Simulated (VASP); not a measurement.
## Run report: ZrTaO₄, geometry relaxation (part 1 of 3)

System: ZrTaO₄ (6 atoms in the cell).
Method: Kohn-Sham DFT of a periodic cell, PBE, VASP PAW PBE potentials, recommended, no spin polarisation (VASP 6.6.1).

The structure was made by swapping elements on the sites of another compound; it need not be a known phase.

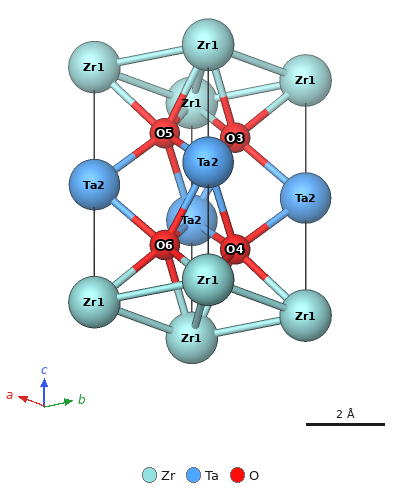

*The input geometry (ball-and-stick view of the cell of the calculation, seen at an oblique angle; atoms are numbered from 1 in the order of the input). An atom can appear more than once, as a periodic image.*

INCAR:
```
ALGO = Fast
EDIFF = 1E-4
EDIFFG = -0.08
ENCUT = 520
GGA = PE
IBRION = 2
ISIF = 3
ISMEAR = 0
LASPH = True
LCHARG = False
LREAL = False
LWAVE = False
NELM = 60
NSW = 24
PREC = Normal
SIGMA = 0.15
```

KPOINTS:
```
k-points
0
Gamma
  5 5 2
```

POSCAR:
```
ZrTaO4
1.0
    3.1631680100      0.0000000000      0.0000000000
   -1.5815840000      2.7393838500      0.0000000000
    0.0000000000      0.0000000000      6.8786203500
Zr Ta O
1 1 4
Direct
    0.0000000000      0.0000000000      0.0000000000
    0.0000000000      0.0000000000      0.5000000000
    0.3333333300      0.6666666700      0.7377485600
    0.3333333300      0.6666666700      0.2622514400
    0.6666666700      0.3333333300      0.7377485600
    0.6666666700      0.3333333300      0.2622514400
```

Launch command:
```bash
cat potpaw_PBE.64/Zr_sv/POTCAR potpaw_PBE.64/Ta_pv/POTCAR potpaw_PBE.64/O/POTCAR > POTCAR
mpirun -np 1 vasp_std > vasp.out
```

OSZICAR:
```
N       E                     dE             d eps       ncg     rms          rms(c)
DAV:   1     0.443808218505E+03    0.44381E+03   -0.27017E+04   560   0.174E+03
DAV:   2    -0.137984679807E+02   -0.45761E+03   -0.44312E+03   672   0.465E+02
DAV:   3    -0.492514114520E+02   -0.35453E+02   -0.33484E+02   824   0.115E+02
DAV:   4    -0.504461774962E+02   -0.11948E+01   -0.11850E+01   864   0.179E+01
DAV:   5    -0.504727491892E+02   -0.26572E-01   -0.26519E-01   736   0.216E+00    0.267E+01
RMM:   6    -0.486840580890E+02    0.17887E+01   -0.10213E+02   679   0.442E+01    0.241E+01
RMM:   7    -0.386632613083E+02    0.10021E+02   -0.17464E+01   591   0.221E+01    0.808E+00
RMM:   8    -0.386705030077E+02   -0.72417E-02   -0.38733E+00   652   0.919E+00    0.469E+00
RMM:   9    -0.387671606784E+02   -0.96658E-01   -0.16477E+00   654   0.697E+00    0.359E+00
RMM:  10    -0.386482124054E+02    0.11895E+00   -0.80398E-01   684   0.337E+00    0.808E-01
RMM:  11    -0.386637102942E+02   -0.15498E-01   -0.20517E-01   771   0.127E+00    0.662E-01
RMM:  12    -0.386665690267E+02   -0.28587E-02   -0.68573E-02   727   0.950E-01    0.400E-01
RMM:  13    -0.386707672540E+02   -0.41982E-02   -0.58646E-02   765   0.548E-01    0.110E-01
RMM:  14    -0.386720975562E+02   -0.13303E-02   -0.14435E-02   661   0.297E-01    0.599E-02
RMM:  15    -0.386732189567E+02   -0.11214E-02   -0.11987E-02   598   0.190E-01    0.404E-02
RMM:  16    -0.386736517451E+02   -0.43279E-03   -0.48435E-03   510   0.130E-01    0.149E-02
RMM:  17    -0.386740122690E+02   -0.36052E-03   -0.37274E-03   468   0.853E-02    0.172E-02
RMM:  18    -0.386742180415E+02   -0.20577E-03   -0.21708E-03   417   0.663E-02    0.855E-03
RMM:  19    -0.386743710472E+02   -0.15301E-03   -0.15919E-03   351   0.515E-02    0.927E-03
RMM:  20    -0.386744847307E+02   -0.11368E-03   -0.11856E-03   373   0.503E-02    0.272E-03
RMM:  21    -0.386745685492E+02   -0.83819E-04   -0.88608E-04   269   0.394E-02
   1 F= -.38674569E+02 E0= -.38637648E+02  d E =-.386746E+02
       N       E                     dE             d eps       ncg     rms          rms(c)
DAV:   1    -0.657218216167E+02   -0.27047E+02   -0.12686E+03   568   0.277E+02    0.314E+01
RMM:   2    -0.481846401543E+02    0.17537E+02   -0.45052E+01   607   0.489E+01    0.153E+01
RMM:   3    -0.441460347258E+02    0.40386E+01   -0.20468E+01   613   0.288E+01    0.794E+00
RMM:   4    -0.439820892977E+02    0.16395E+00   -0.89155E+00   666   0.153E+01    0.407E+00
RMM:   5    -0.440427812377E+02   -0.60692E-01   -0.19277E+00   713   0.573E+00    0.281E+00
RMM:   6    -0.441180937685E+02   -0.75313E-01   -0.86758E-01   696   0.395E+00    0.145E+00
RMM:   7    -0.441492275158E+02   -0.31134E-01   -0.42614E-01   731   0.247E+00    0.432E-01
RMM:   8    -0.441654043673E+02   -0.16177E-01   -0.19837E-01   792   0.126E+00    0.170E-01
RMM:   9    -0.441759508357E+02   -0.10546E-01   -0.11131E-01   789   0.715E-01    0.129E-01
RMM:  10    -0.441802200888E+02   -0.42693E-02   -0.45967E-02   742   0.522E-01    0.107E-01
RMM:  11    -0.441827429592E+02   -0.25229E-02   -0.28723E-02   703   0.406E-01    0.297E-02
RMM:  12    -0.441844740887E+02   -0.17311E-02   -0.18004E-02   590   0.264E-01    0.339E-02
RMM:  13    -0.441853054494E+02   -0.83136E-03   -0.88347E-03   524   0.183E-01    0.279E-02
RMM:  14    -0.441858253800E+02   -0.51993E-03   -0.55561E-03   540   0.153E-01    0.103E-02
RMM:  15    -0.441861291927E+02   -0.30381E-03   -0.31391E-03   440   0.113E-01    0.945E-03
RMM:  16    -0.441863557362E+02   -0.22654E-03   -0.23529E-03   393   0.929E-02    0.955E-03
RMM:  17    -0.441864646211E+02   -0.10888E-03   -0.11576E-03   329   0.759E-02    0.105E-02
RMM:  18    -0.441865338287E+02   -0.69208E-04   -0.74306E-04   302   0.668E-02
   2 F= -.44186534E+02 E0= -.44164039E+02  d E =-.551197E+01
       N       E                     dE             d eps       ncg     rms          rms(c)
DAV:   1    -0.442006379374E+02   -0.14173E-01   -0.19070E+00   608   0.108E+01    0.135E+00
RMM:   2    -0.441734144086E+02    0.27224E-01   -0.59037E-02   613   0.160E+00    0.624E-01
RMM:   3    -0.441704203228E+02    0.29941E-02   -0.39049E-02   655   0.110E+00    0.517E-01
RMM:   4    -0.441666076961E+02    0.38126E-02   -0.10168E-02   676   0.542E-01    0.179E-01
RMM:   5    -0.441665810597E+02    0.26636E-04   -0.26947E-03   668   0.230E-01    0.970E-02
RMM:   6    -0.441666821258E+02   -0.10107E-03   -0.93756E-04   483   0.131E-01    0.260E-02
RMM:   7    -0.441667227512E+02   -0.40625E-04   -0.46094E-04   392   0.705E-02
   3 F= -.44166723E+02 E0= -.44142009E+02  d E =-.549215E+01
       N       E                     dE             d eps       ncg     rms          rms(c)
DAV:   1    -0.575386841487E+02   -0.13372E+02   -0.88697E+02   560   0.233E+02    0.300E+01
RMM:   2    -0.502604963789E+02    0.72782E+01   -0.66809E+01   636   0.445E+01    0.151E+01
RMM:   3    -0.453017692333E+02    0.49587E+01   -0.72386E+00   608   0.180E+01    0.825E+00
RMM:   4    -0.448308191403E+02    0.47095E+00   -0.88824E+00   678   0.151E+01    0.740E+00
RMM:   5    -0.448364804021E+02   -0.56613E-02   -0.47342E+00   665   0.106E+01    0.436E+00
RMM:   6    -0.442926729598E+02    0.54381E+00   -0.77923E-01   639   0.499E+00    0.192E+00
RMM:   7    -0.443541698134E+02   -0.61497E-01   -0.68473E-01   731   0.284E+00    0.219E+00
RMM:   8    -0.443990479244E+02   -0.44878E-01   -0.51336E-01   719   0.294E+00    0.233E+00
RMM:   9    -0.443110931817E+02    0.87955E-01   -0.76171E-02   657   0.134E+00    0.907E-01
RMM:  10    -0.443111378329E+02   -0.44651E-04   -0.10655E-01   738   0.105E+00    0.594E-01
RMM:  11    -0.443081287610E+02    0.30091E-02   -0.18061E-02   684   0.596E-01    0.259E-01
RMM:  12    -0.443082771611E+02   -0.14840E-03   -0.74391E-03   637   0.271E-01    0.158E-01
RMM:  13    -0.443082551310E+02    0.22030E-04   -0.26002E-03   554   0.160E-01    0.642E-02
RMM:  14    -0.443085559282E+02   -0.30080E-03   -0.21473E-03   622   0.151E-01    0.138E-01
RMM:  15    -0.443084651611E+02    0.90767E-04   -0.57446E-04   451   0.796E-02
   4 F= -.44308465E+02 E0= -.44281710E+02  d E =-.141742E+00
       N       E                     dE             d eps       ncg     rms          rms(c)
DAV:   1    -0.499020863501E+02   -0.55935E+01   -0.21211E+02   560   0.110E+02    0.140E+01
RMM:   2    -0.468634865022E+02    0.30386E+01   -0.10155E+01   626   0.189E+01    0.758E+00
RMM:   3    -0.462046913580E+02    0.65880E+00   -0.18388E+00   626   0.821E+00    0.511E+00
RMM:   4    -0.457471610942E+02    0.45753E+00   -0.12554E+00   652   0.650E+00    0.175E+00
RMM:   5    -0.457251405151E+02    0.22021E-01   -0.27518E-01   696   0.262E+00    0.596E-01
RMM:   6    -0.457318924965E+02   -0.67520E-02   -0.86988E-02   727   0.118E+00    0.324E-01
RMM:   7    -0.457347582736E+02   -0.28658E-02   -0.29916E-02   729   0.661E-01    0.247E-01
RMM:   8    -0.457349135040E+02   -0.15523E-03   -0.12097E-02   667   0.359E-01    0.613E-02
RMM:   9    -0.457354231001E+02   -0.50960E-03   -0.58862E-03   563   0.194E-01    0.325E-02
RMM:  10    -0.457356085184E+02   -0.18542E-03   -0.20091E-03   454   0.121E-01    0.239E-02
RMM:  11    -0.457357100614E+02   -0.10154E-03   -0.11903E-03   431   0.860E-02    0.153E-02
RMM:  12    -0.457357632200E+02   -0.53159E-04   -0.59186E-04   322   0.625E-02
   5 F= -.45735763E+02 E0= -.45717124E+02  d E =-.156904E+01
       N       E                     dE             d eps       ncg     rms          rms(c)
DAV:   1    -0.588535308043E+02   -0.13118E+02   -0.37093E+02   568   0.158E+02    0.312E+01
RMM:   2    -0.492178938789E+02    0.96356E+01   -0.25925E+01   580   0.361E+01    0.987E+00
RMM:   3    -0.472497964649E+02    0.19681E+01   -0.63402E+00   593   0.175E+01    0.410E+00
RMM:   4    -0.472480010382E+02    0.17954E-02   -0.23368E+00   612   0.899E+00    0.299E+00
RMM:   5    -0.473033801239E+02   -0.55379E-01   -0.35082E-01   668   0.357E+00    0.171E+00
RMM:   6    -0.473122603910E+02   -0.88803E-02   -0.18932E-01   703   0.213E+00    0.632E-01
RMM:   7    -0.473078510537E+02    0.44093E-02   -0.42568E-02   671   0.118E+00    0.189E-01
RMM:   8    -0.473094324687E+02   -0.15814E-02   -0.15739E-02   738   0.557E-01    0.174E-01
RMM:   9    -0.473095501981E+02   -0.11773E-03   -0.42729E-03   640   0.275E-01    0.100E-01
RMM:  10    -0.473097864541E+02   -0.23626E-03   -0.20355E-03   562   0.219E-01    0.692E-02
RMM:  11    -0.473098043646E+02   -0.17910E-04   -0.99782E-04   463   0.143E-01
   6 F= -.47309804E+02 E0= -.47295877E+02  d E =-.157404E+01
       N       E                     dE             d eps       ncg     rms          rms(c)
DAV:   1    -0.473702876949E+02   -0.60501E-01   -0.17056E+00   624   0.111E+01    0.210E+00
RMM:   2    -0.473310409583E+02    0.39247E-01   -0.11844E-01   596   0.245E+00    0.774E-01
RMM:   3    -0.473249572945E+02    0.60837E-02   -0.32031E-02   646   0.111E+00    0.594E-01
RMM:   4    -0.473197964037E+02    0.51609E-02   -0.17404E-02   628   0.781E-01    0.165E-01
RMM:   5    -0.473201394772E+02   -0.34307E-03   -0.30957E-03   646   0.299E-01    0.806E-02
RMM:   6    -0.473202145816E+02   -0.75104E-04   -0.53008E-04   426   0.118E-01
   7 F= -.47320215E+02 E0= -.47306198E+02  d E =-.158445E+01
       N       E                     dE             d eps       ncg     rms          rms(c)
DAV:   1    -0.473235355182E+02   -0.33960E-02   -0.13090E-01   604   0.308E+00    0.584E-01
RMM:   2    -0.473205150655E+02    0.30205E-02   -0.99967E-03   596   0.696E-01    0.217E-01
RMM:   3    -0.473200052488E+02    0.50982E-03   -0.24292E-03   635   0.307E-01    0.168E-01
RMM:   4    -0.473195901703E+02    0.41508E-03   -0.13633E-03   596   0.223E-01    0.468E-02
RMM:   5    -0.473196144901E+02   -0.24320E-04   -0.25981E-04   386   0.876E-02
   8 F= -.47319614E+02 E0= -.47305525E+02  d E =-.158385E+01
       N       E                     dE             d eps       ncg     rms          rms(c)
DAV:   1    -0.473870138588E+02   -0.67424E-01   -0.38158E+00   568   0.149E+01    0.170E+00
RMM:   2    -0.473786177145E+02    0.83961E-02   -0.19351E-01   661   0.231E+00    0.142E+00
RMM:   3    -0.473457217530E+02    0.32896E-01   -0.66008E-02   624   0.133E+00    0.588E-01
RMM:   4    -0.473413124756E+02    0.44093E-02   -0.27602E-02   657   0.893E-01    0.218E-01
RMM:   5    -0.473409823015E+02    0.33017E-03   -0.39909E-03   661   0.327E-01    0.119E-01
RMM:   6    -0.473409232468E+02    0.59055E-04   -0.16662E-03   583   0.183E-01    0.515E-02
RMM:   7    -0.473409366749E+02   -0.13428E-04   -0.44136E-04   411   0.823E-02
   9 F= -.47340937E+02 E0= -.47325984E+02  d E =-.213222E-01
       N       E                     dE             d eps       ncg     rms          rms(c)
DAV:   1    -0.473420406842E+02   -0.11174E-02   -0.55723E-02   604   0.180E+00    0.207E-01
RMM:   2    -0.473419334789E+02    0.10721E-03   -0.29385E-03   628   0.281E-01    0.172E-01
RMM:   3    -0.473414410203E+02    0.49246E-03   -0.90888E-04   536   0.160E-01    0.716E-02
RMM:   4    -0.473413796194E+02    0.61401E-04   -0.43642E-04   405   0.109E-01
  10 F= -.47341380E+02 E0= -.47326491E+02  d E =-.217651E-01
       N       E                     dE             d eps       ncg     rms          rms(c)
DAV:   1    -0.473497556673E+02   -0.83146E-02   -0.52131E-01   584   0.564E+00    0.732E-01
RMM:   2    -0.473453528532E+02    0.44028E-02   -0.18042E-02   593   0.961E-01    0.271E-01
RMM:   3    -0.473445955555E+02    0.75730E-03   -0.40623E-03   617   0.418E-01    0.208E-01
RMM:   4    -0.473440117003E+02    0.58386E-03   -0.21283E-03   597   0.276E-01    0.525E-02
RMM:   5    -0.473440580167E+02   -0.46316E-04   -0.34180E-04   421   0.992E-02
  11 F= -.47344058E+02 E0= -.47329333E+02  d E =-.267840E-02
       N       E                     dE             d eps       ncg     rms          rms(c)
DAV:   1    -0.473460134664E+02   -0.20018E-02   -0.14924E-01   600   0.302E+00    0.389E-01
RMM:   2    -0.473447420501E+02    0.12714E-02   -0.51528E-03   598   0.511E-01    0.142E-01
RMM:   3    -0.473445354599E+02    0.20659E-03   -0.11740E-03   592   0.225E-01    0.111E-01
RMM:   4    -0.473443783577E+02    0.15710E-03   -0.62203E-04   531   0.147E-01    0.299E-02
RMM:   5    -0.473443920247E+02   -0.13667E-04   -0.74846E-05   324   0.541E-02
  12 F= -.47344392E+02 E0= -.47329724E+02  d E =-.301241E-02
```

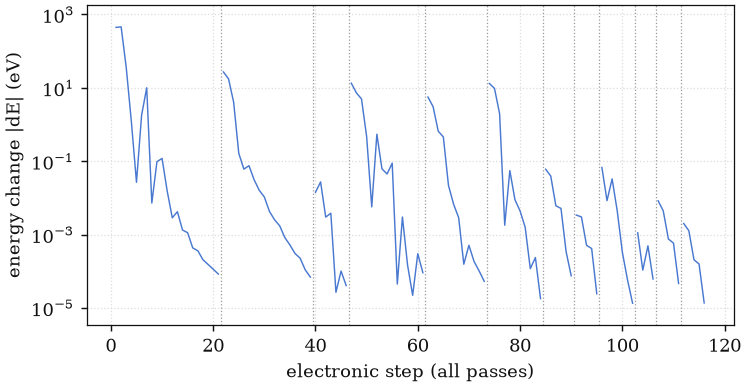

*Convergence of the self-consistent field: energy change |dE| against the electronic step. Each stretch between dotted lines is the SCF of one geometry step of a relaxation.*

The 12 ionic steps take 4 to 21 electronic steps each. The density is held fixed in the first few steps, and dE rises again when its update begins.

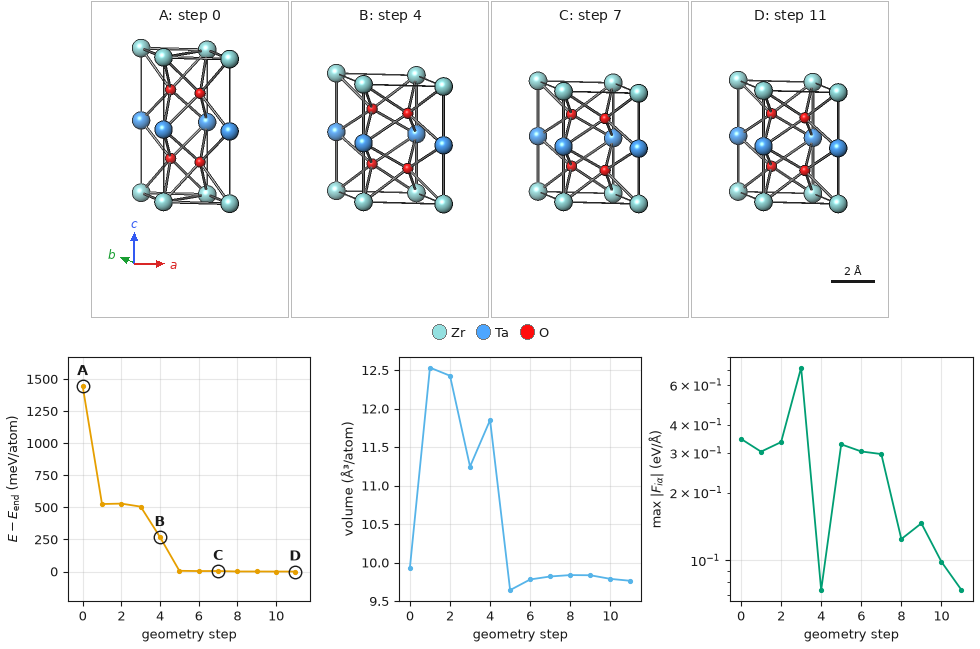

*Frames of the relaxation (ball-and-stick view of the cell of the calculation, seen slightly off an axis) above the curves, on which the letters mark them (steps are counted from 0).*

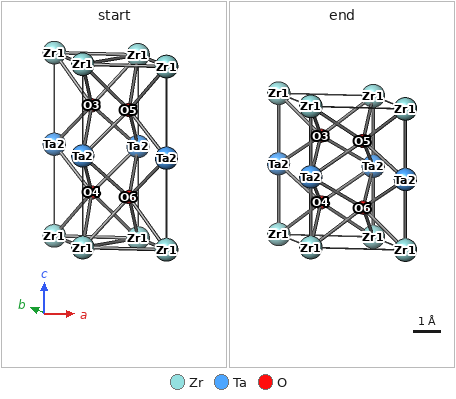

*Before (left) and after (right) the relaxation, at one scale (ball-and-stick view of the cell of the calculation, seen slightly off an axis).*

The energy falls by 1445 meV per atom in 11 geometry steps. The largest force component goes from 0.35 to 0.074 eV/Å. The largest moves relative to the cell, 0.007 Å, are those of O3, O4, O5 and O6. Ta and Zr stay in place. The drawn cell changes as follows: a = b 3.163 → 3.574 Å (+13.0 %), c 6.879 → 5.297 Å (−23.0 %); the volume changes by −1.7 %. Distances before and after: Zr1–Ta2 3.439 → 2.649 Å, Zr1–Zr1 3.163 → 3.574 Å, Zr1–O3 2.567 → 2.491 Å, Ta2–O3 2.451 → 2.414 Å. Among the angles that change: Zr1–O4–Ta2 86.5° → 65.3°, Zr1–O4–Zr1 76.1° → 91.7°, Ta2–O4–Ta2 80.4° → 95.5°. The space group stays P6/mmm (No. 191). (Atoms are counted from 1 in the order of the input.)

Parts of OUTCAR:
```
EDIFF = 1E-4
   EDIFFG = -0.08
   ENCUT = 520
   GGA = PE
   IBRION = 2
   ISIF = 3
   ISMEAR = 0
   LASPH = True
   LREAL = False
   NELM = 60
   NSW = 24
   PREC = Normal

 ion  position               nearest neighbor table
   1  0.000  0.000  0.000-   3 2.57   4 2.57   5 2.57   6 2.57   3 2.57   4 2.57   5 2.57   6 2.57
                             5 2.57   6 2.57   3 2.57   4 2.57   2 3.44   2 3.44
   2  0.000  0.000  0.500-   3 2.45   4 2.45   5 2.45   6 2.45   3 2.45   4 2.45   5 2.45   6 2.45
                             5 2.45   6 2.45   3 2.45   4 2.45   1 3.44   1 3.44
   3  0.333  0.667  0.738-   5 1.83   5 1.83   5 1.83   2 2.45   2 2.45   2 2.45   1 2.57   1 2.57
                             1 2.57
   4  0.333  0.667  0.262-   6 1.83   6 1.83   6 1.83   2 2.45   2 2.45   2 2.45   1 2.57   1 2.57
                             1 2.57
   5  0.667  0.333  0.738-   3 1.83   3 1.83   3 1.83   2 2.45   2 2.45   2 2.45   1 2.57   1 2.57
                             1 2.57
   6  0.667  0.333  0.262-   4 1.83   4 1.83   4 1.83   2 2.45   2 2.45   2 2.45   1 2.57   1 2.57
                             1 2.57

  LATTYP: Found a hexagonal cell.
 ALAT       =     3.1631680100
 C/A-ratio  =     2.1745984811

  Lattice vectors:

 A1 = (   3.1631680100,   0.0000000000,   0.0000000000)
 A2 = (  -1.5815840000,   2.7393838500,   0.0000000000)
 A3 = (   0.0000000000,   0.0000000000,   6.8786203500)

Analysis of symmetry for initial positions (statically):
=====================================================================
 Subroutine PRICEL returns:
 Original cell was already a primitive cell.

 Routine SETGRP: Setting up the symmetry group for a
 hexagonal supercell.

 Subroutine GETGRP returns: Found 24 space group operations
 (whereof 24 operations were pure point group operations)
 out of a pool of 24 trial point group operations.

The static configuration has the point symmetry D_6h.

Analysis of symmetry for dynamics (positions and initial velocities):
=====================================================================
 Subroutine PRICEL returns:
 Original cell was already a primitive cell.

 Routine SETGRP: Setting up the symmetry group for a
 hexagonal supercell.

 Subroutine GETGRP returns: Found 24 space group operations
 (whereof 24 operations were pure point group operations)
 out of a pool of 24 trial point group operations.

The dynamic configuration has the point symmetry D_6h.

 Subroutine INISYM returns: Found 24 space group operations
 (whereof 24 operations are pure point group operations),
 and found     1 'primitive' translations
```

The PBE cell relaxation behind this (6 atoms in its input) needed 80 s (wall time) on one MPI rank of Intel Xeon Platinum 8488C (Sapphire Rapids). The host was shared with other jobs.
